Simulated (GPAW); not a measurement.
# Cost against accuracy in the optics of TePb, part 2 of 2

Settings are changed, step by step, from a base run on TePb.

GPAW 26.7.0; DFT, PBE, plane-wave PAW (GPAW data sets), scalar-relativistic, RPA, optical limit.

So far. Step 7 (Scissors of 1.2 eV): ε∞ goes from 27.0 to 17.7, at about the same cost with the bands' step included (this step alone took 8.7 s, against 8.8 s).

### Step 8. Scissors of 1.6 eV (continued)

The Im ε has structure finer than the step of the table below, so its rows give means over 1 eV, whole bins alone (the curve runs from 0 to 14.0 eV). Peaks (eV: height): base run 1.9: 64.2; scissors of 1.6 eV 3.5: 65.1.

The runs together. The Im ε by photon energy; means over each step:

| photon energy (eV) | base run | scissors of 1.6 eV |
| --- | --- | --- |
| 1 | 8.84 | 0.404 |
| 2 | 46.1 | 1.84 |
| 3 | 14.4 | 25.5 |
| 4 | 4.70 | 37.9 |
| 5 | 2.26 | 8.67 |
| 6 | 2.95 | 3.37 |
| 7 | 3.47 | 2.36 |
| 8 | 2.09 | 3.32 |
| 9 | 1.49 | 3.20 |
| 10 | 1.24 | 1.82 |
| 11 | 0.970 | 1.39 |
| 12 | 0.722 | 1.21 |
| 13 | 0.552 | 0.855 |

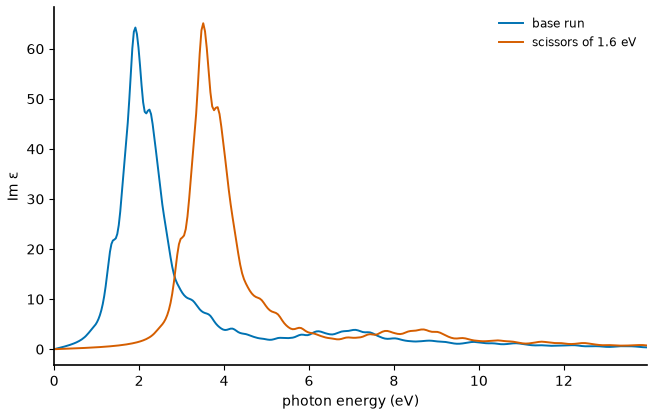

Im ε against photon energy.

ε∞ goes from 27.0 to 16.0, at about the same cost with the bands' step included (this step alone took 8.6 s, against 8.8 s).

### Step 9. Scissors of 2 eV

df.py reads:

```python
from gpaw.response.df import DielectricFunction

df = DielectricFunction('full.gpw', frequencies={'type': 'nonlinear', 'domega0': 0.03, 'omega2': 8},
                        ecut=50,
                        eta=0.15,
                        nbands=42,
                        eshift=2.0,
                        txt='df.txt')
for direction in ['x']:
    df.get_dielectric_function(xc='RPA', direction=direction, filename=f'df_{direction}.csv')
```

The run is started by

```console
$ OMP_NUM_THREADS=1 python df.py
```

Numbers of over 12 decimals in the logs are rounded to 6 here.

The log of the run:

```text
Using integrator: PointIntegrator
NonLinearFrequencyDescriptor(from 0.000 to 47.973 eV, 460 points)
Nonperiodic BCs:  [False False False]
Using integrator: PointIntegrator
NonLinearFrequencyDescriptor(from 0.000 to 47.973 eV, 460 points)
Nonperiodic BCs:  [False False False]

Calculating chi0 body with:
    Ground state adapter containing:
    Number of spins: 1
    Number of kpoints: 729
    Number of irreducible kpoints: 35
    Number of completely occupied states: 10
    Number of partially occupied states: 10

    Linear response parametrization:
    q_c: [0.0, 0.0, 0.0]
[...]
Calculating chi0 optical extensions with:
    Ground state adapter containing:
    Number of spins: 1
    Number of kpoints: 729
    Number of irreducible kpoints: 35
    Number of completely occupied states: 10
    Number of partially occupied states: 10

    Linear response parametrization:
    Number of frequency points: 460
    Planewave cutoff: 50.0
    Number of bands: 42
    Number of planewaves: 59
    Broadening (eta): 0.15
Integrating chi0 head and wings.

Symmetries of q_c:
    Direct symmetries (Uq -> q): 48
    Indirect symmetries (TUq -> q): 0
In total 48 allowed symmetries.

35 groups of equivalent kpoints. 95.198903% reduction.

Integral kind: spectral function wings
```

Run time: 8.7 s. Hardware: 1 thread of Arm Neoverse V2, shared host; peak memory 0.3 GiB.

This step gave:

| Item | Value |
| --- | --- |
| electronic dielectric constant ε∞, mean over x, y and z (by symmetry where fewer were run) | 14.62 |
| main peak of Im epsilon, first axis | 3.909 eV |

The Im ε has structure finer than the step of the table below, so its rows give means over 1 eV, whole bins alone (the curve runs from 0 to 14.0 eV). Peaks (eV: height): base run 1.9: 64.2; scissors of 2 eV 3.9: 64.5.

The runs together. The Im ε by photon energy; means over each step:

| photon energy (eV) | base run | scissors of 2 eV |
| --- | --- | --- |
| 1 | 8.84 | 0.279 |
| 2 | 46.1 | 0.954 |
| 3 | 14.4 | 9.27 |
| 4 | 4.70 | 46.8 |
| 5 | 2.26 | 14.8 |
| 6 | 2.95 | 4.89 |
| 7 | 3.47 | 2.36 |
| 8 | 2.09 | 3.04 |
| 9 | 1.49 | 3.56 |
| 10 | 1.24 | 2.17 |
| 11 | 0.970 | 1.55 |
| 12 | 0.722 | 1.29 |
| 13 | 0.552 | 1.02 |

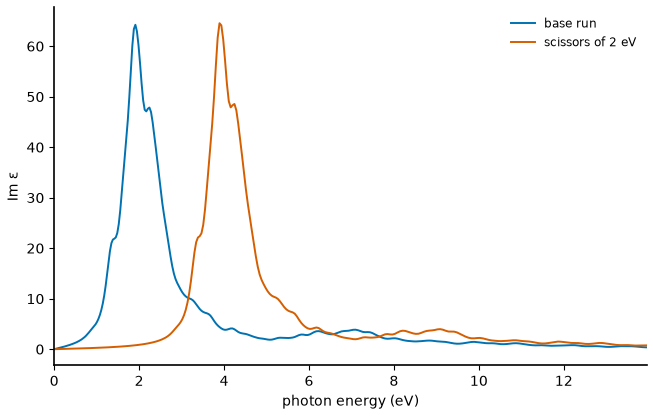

Im ε, plotted against photon energy.

ε∞ goes from 27.0 to 14.6, at about the same cost with the bands' step included (this step alone took 8.7 s, against 8.8 s).

### Step 10. The ladder

Times include the step that made the bands; memory is that of the last step alone.

Times are for 1 thread of Arm Neoverse V2, shared host. The runs compared:

| no. | run | electronic dielectric constant ε∞, mean over x, y and z (by symmetry where fewer were run) | time | memory (GiB) |
| --- | --- | --- | --- | --- |
| 1 | dielectric function, RPA | 26.96 | 72 s | 0.3 |
| 2 | scissors of 0.4 eV | 22.84 | 72 s | 0.3 |
| 3 | scissors of 0.8 eV | 19.91 | 72 s | 0.3 |
| 4 | scissors of 1.2 eV | 17.71 | 72 s | 0.3 |
| 5 | scissors of 1.6 eV | 16.00 | 72 s | 0.3 |
| 6 | scissors of 2 eV | 14.62 | 72 s | 0.3 |

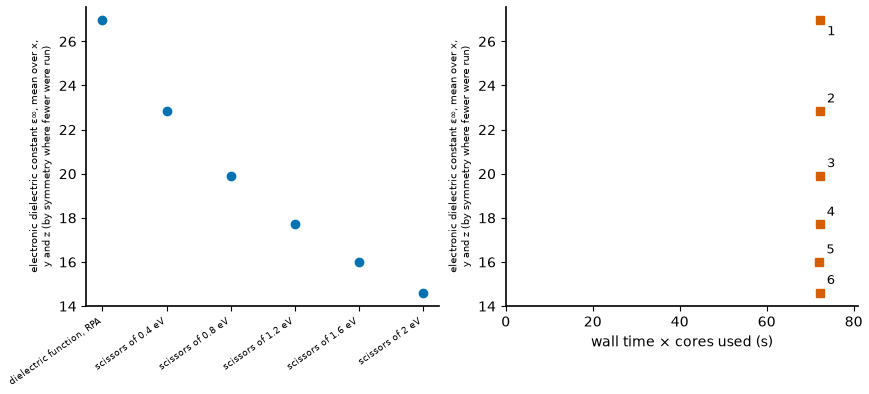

The series as plots; the last panel sets the first result against cost, with the runs numbered as in the table.

### Step 11. Outcome

```yaml
electronic_dielectric_constant_eps_infinity_mean_over_x_y_and_z_by_symmetry_where_fewer_were_run_rpa: 27.0
```

In words: ε∞ moves most in “scissors of 2 eV” (-46 %), “scissors of 1.6 eV” (-41 %) and “scissors of 1.2 eV” (-34 %). On the mesh the gap is 0.88 eV and the least direct gap 0.88 eV. Across the runs of step 10 the electronic dielectric constant ε∞, mean over x, y and z (by symmetry where fewer were run) runs from 14.6 (scissors of 2 eV) to 27.0 (dielectric function, RPA). Excitons and phonon-assisted transitions are missing; PBE gaps are as a rule too small, which pulls the onset down and ε∞ up, while the missing spin-orbit coupling works the other way with such heavy atoms. Spin-orbit coupling is left out although heavy atoms are present. In the base run the sum runs over mesh points 0.19 Å⁻¹ apart with no interpolation, so peaks are partly noise of the mesh; over so small a direct gap single mesh points weigh heavily, so ε∞, n and their changes from run to run can be far off.

[Machine, clock and banner lines and Python warnings are left out of the logs.]

[Logs are printed without paths, hosts, clocks, repeated set-up lines and the standing remarks that a program may print on its own settings, such as how far it seeks lower states.]

[Hosts, paths, dates, database ids (printed as entryN), source tags and the programs' standing remarks are cut or masked in the printed files.]
